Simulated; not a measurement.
# CuO in P-1, not its usual structure: parallel and opposed starts, part 2 of 2

Does CuO in P-1, not its usual structure prefer parallel or opposed moments?

Plane-wave spin-polarised DFT; first run at PBEsol with U = 6 eV on Cu d; each input names its own settings.

So far, largest site moment (μB): step 2 (order 1, typed as ferro ++) 0.591; step 3 (antiferromagnetic, start moments [1.0, -1.0, 0.0, 0.0] μB …) 0.549.

In doubt: couplings from runs with rigid moments are approximate, which bears on exchange couplings and what follows from them.

**4. Order 3, typed as antiferro q=(1/2,1/2,1/2) +−+−**

Level of this step: PBEsol with U = 6 eV on Cu d; plane-wave spin-polarised DFT, collinear, default PAW files, self-consistent single point.

Wavevectors q are in fractions of the reciprocal vectors of the first cell as typed.

This order needs a doubled cell of 8 atoms.

File input.yaml:

```yaml
crystal:
  lattice:
    - [5.7590019278, 0.0, 0.0]
    - [2.9185737219, 2.8792794796, 0.0]
    - [2.8969963502, 0.0172449008, 5.1763391994]
  atoms:
    - { symbol: Cu, position: [0.0, 0.0, 0.5], spin: 1.0 }
    - { symbol: Cu, position: [0.5, 0.0, 0.5], spin: -1.0 }
    - { symbol: Cu, position: [0.75, 0.5, 0.0], spin: 1.0 }
    - { symbol: Cu, position: [0.25, 0.5, 0.0], spin: -1.0 }
    - { symbol: O, position: [0.376567455, 0.99832822, 0.2501129] }
    - { symbol: O, position: [0.876567455, 0.99832822, 0.2501129] }
    - { symbol: O, position: [0.123432545, 0.00167178, 0.7498871] }
    - { symbol: O, position: [0.623432545, 0.00167178, 0.7498871] }
magnetization:
  spin_polarized: true
kpoints:
  mp_grid: { grid: [7, 9, 5] }
hamiltonian:
  xc: pbesol
  hubbard: { sites: [{ species: Cu, l: d, u_eff: 6.0 }] }
scf:
  occupations: { method: fermi_dirac, width: 0.1 }
  lower_state_search: "off"
checkpoint:
  write: ground.run
  compress: false
  write_wavefunctions: false
  write_every: 100000
```

Started as:

```bash
dft run input.yaml --threads 2 --pin off --max-ram 5120MiB --backend cpu --events-out ev --progress --plain --runs-dir out
```

Numbers of over 12 decimals in the logs are rounded to 6 here.

The log of the run:

```text
[...]
Crystal: 8 atoms, lattice volume = 85.833 Å³
Basis set: ecut = 420 eV, 1675 PW (Γ)
Bands: 63, of which v1, the nominal top of the filled ones, is band 50 counted from 1 (49 counted from 0)
Symmetry: 1 space group operations
[...]
k-points: 158 of 315 (time reversal used)
[...]
Starting moments: Σ|m| = 4 μB on 4 of 8 sites
[...]
Free energy (F): -28588.445664 eV
[...]
Internal energy: -28588.437665 eV  (E = F + TS)
E sigma→0 (E₀):  -28588.441665 eV
Entropy (-TS):   -0.007999 eV (-1.000 meV/atom)
Fermi energy:    10.852138 eV
[...]
Occupation matrices written to <dir>
[key lines of the parts left out:]
SCF converged after 25 iterations
Magnetization: 0.0000 μB (50.0000 up, 50.0000 down)
```

Run time: 87 s. Hardware: 2 threads of Arm Neoverse V2, shared host; peak memory 1.3 GiB; 2.9 min of CPU time.

Site moment by atom:

```
atom  site moment (μB)
 Cu1             0.558
 Cu2            -0.558
 Cu3             0.558
 Cu4            -0.558
  O5             0.000
  O6             0.000
  O7             0.000
  O8             0.000
```

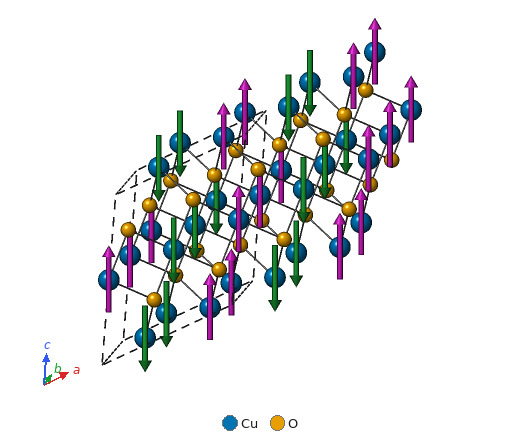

Site moment as arrows, the longest 0.558 μB. Up and down stand for the sign. Arrows give size and sign along the axis of quantisation, drawn up and down the page. The two directions have two colours. 2×2×1 cells are drawn. Some periodic images of atoms are drawn too.

The run ends antiferromagnetic, with moments up to 0.558 μB, 22.6 meV an atom below the first run in free energy.

**5. Run 4 (antiferro q=(0,1/2,1/2) +−+−)**

The density is converged from the given moments; the state reached depends on that start.

This order needs a doubled cell of 8 atoms.

This run holds the same structure in another cell (a 5.759 → 2.880 Å, b 4.100 → 5.759 Å, α 69.5 → 60.8°, β 60.8 → 89.5°, γ 44.6 → 89.2°).

input.yaml, the sections that differ from step 4:

```yaml
crystal:
  lattice:
    - [2.8795009639, 0.0, 0.0]
    - [0.078145516, 5.7585589592, 0.0]
    - [0.0565681443, 2.8965243804, 5.1763391994]
  atoms:
    - { symbol: Cu, position: [0.5, 0.75, 0.5], spin: 1.0 }
    - { symbol: Cu, position: [0.5, 0.25, 0.5], spin: -1.0 }
    - { symbol: Cu, position: [0.0, 0.25, 0.0], spin: 1.0 }
    - { symbol: Cu, position: [0.0, 0.75, 0.0], spin: -1.0 }
    - { symbol: O, position: [0.00157603, 0.37410766, 0.2501129] }
    - { symbol: O, position: [0.00157603, 0.87410766, 0.2501129] }
    - { symbol: O, position: [0.99842397, 0.62589234, 0.7498871] }
    - { symbol: O, position: [0.99842397, 0.12589234, 0.7498871] }
kpoints:
  mp_grid: { grid: [9, 6, 5] }
# magnetization, hamiltonian, scf, checkpoint: as in step 4
```

The log of the run:

```text
[...]
Crystal: 8 atoms, lattice volume = 85.833 Å³
Basis set: ecut = 420 eV, 1669 PW (Γ)
Bands: 63, of which v1, the nominal top of the filled ones, is band 50 counted from 1 (49 counted from 0)
Symmetry: 2 space group operations
[...]
k-points: 136 of 270
[...]
Starting moments: Σ|m| = 4 μB on 4 of 8 sites
[...]
Per-site moments (μB) at R_I (Å): [(0.562160, 0.798357), (-0.562160, 0.798357), (0.561341, 0.798600), (-0.561341, 0.798600), (-0.159705, 0.798357), (0.159705, 0.798357), (0.159705, 0.798357), (-0.159705, 0.798357)]
Free energy (F): -28588.441490 eV
[...]
Internal energy: -28588.430471 eV  (E = F + TS)
E sigma→0 (E₀):  -28588.435981 eV
Entropy (-TS):   -0.011019 eV (-1.377 meV/atom)
Fermi energy:    10.883241 eV
[...]
Occupation matrices written to <dir>
[key lines of the parts left out:]
SCF converged after 26 iterations
Magnetization: 0.0000 μB (50.0000 up, 50.0000 down)
```

It took 51 s on 2 threads; peak memory 1.2 GiB; 97 s of CPU time.

The run ends antiferromagnetic, with moments up to 0.562 μB, 22.1 meV an atom below the first run in free energy.

**6. Ranking**

Lowest of the starts tried; no proof of the ground state. Ranking, by row:

```csv
typed order,final state,order kept,energy over the lowest (meV an atom),energy (meV a magnetic atom),largest moment (μB),net moment (μB a cell),atoms
"antiferro q=(1/2,1/2,1/2) +-+-",antiferromagnetic,yes,0,0,0.558,0,8
"antiferro q=(0,1/2,1/2) +-+-",antiferromagnetic,yes,0.522,1.043,0.562,0,8
antiferro +-,antiferromagnetic,yes,5.053,10.11,0.549,0,4
ferro ++,ferromagnetic,yes,22.61,45.21,0.591,1.887,4
```

**7. Do the couplings give these energies?**

Couplings from a run on the lowest state (rigid moments), the nearest shells, then any above a tenth of the largest J:

```
 pair  distance (Å)  mean J (meV)  range within the shell (meV)
Cu–Cu          2.88         -2.76                           4.9
Cu–Cu          3.28         -4.03                          0.74
Cu–Cu          3.29         -4.13                          0.79
Cu–Cu          3.31         -4.46                          0.88
Cu–Cu          4.04        -0.114                             0
Cu–Cu          4.10        -0.118                             0
Cu–Cu          5.18         -2.04                         0.025
Cu–Cu          5.22         0.338                          0.35
Cu–Cu          5.76         -1.66                           2.8
```

With E = −Σ J e·e over ordered pairs, summed pair by pair out to 7.81 Å, the orders cost (meV a magnetic atom):

| typed order | self-consistent | from the couplings |
| --- | --- | --- |
| antiferro q=(1/2,1/2,1/2) +-+- | 0.0 | 0.0 |
| antiferro q=(0,1/2,1/2) +-+- | 1.0 | 8.1 |
| antiferro +- | 10.1 | 4.4 |
| ferro ++ | 45.2 | 57.1 |

**8. What came out**

```yaml
lowest_state_found: antiferromagnetic (typed antiferro q=(1/2,1/2,1/2) +−+−)
largest_site_moment_in_that_state: 0.558 μB
net_moment_a_cell_in_that_state: 0 μB
next_state: antiferromagnetic, 1.04 meV a magnetic atom higher
```

In words: Of the runs that finished, the antiferromagnetic state from the start «antiferro q=(1/2,1/2,1/2) +−+−» lies lowest, with moments up to 0.558 μB, 1.0 meV a magnetic atom below the next, another antiferromagnetic state. The two lowest states lie so close that the mesh, the functional or spin–orbit coupling could swap them. A coupling run on the lowest state with moments reads a negative rotation (-60 meV a cell at q = (0.44, 0.00, 0.29) of its cell, a point of a coarse mesh), so another order, collinear or not, may lie lower; for orders in the ranking the self-consistent energies outweigh this reading. The couplings rank the orders otherwise than the self-consistent runs; why was not tested. These are free energies at a smearing of 0.1 eV; extrapolated to zero width the step to the next state is 1.42 meV a magnetic atom.

Caveats: The k meshes of the cells are not all equivalent, which blurs small differences. Only free energies at a smearing of 0.1 eV are compared; with states at the Fermi level the differences shift at zero width. Only 4 distinct collinear end states were compared; further patterns, canted and longer-period orders are not in the ranking. The cell is a computed entry of a database, at its computed volume; whether it is the phase that this substance takes at low temperature was not checked, so the results belong to this structure alone. The program's own search for lower states was off in the run that this rests on.

[Logs and program files are shortened in this print: banners, set-up blocks, solver, clock and traceback lines can be left out without a mark of their own.]

[Logs are printed without paths, hosts, clocks, repeated set-up lines and the standing remarks that a program may print on its own settings, such as how far it seeks lower states.]

[Hosts, paths, dates, database ids (printed as entryN), source tags and the programs' standing remarks are cut or masked in the printed files.]

[Where a cell is said to come from a database of computed structures, the database is the Materials Project.]
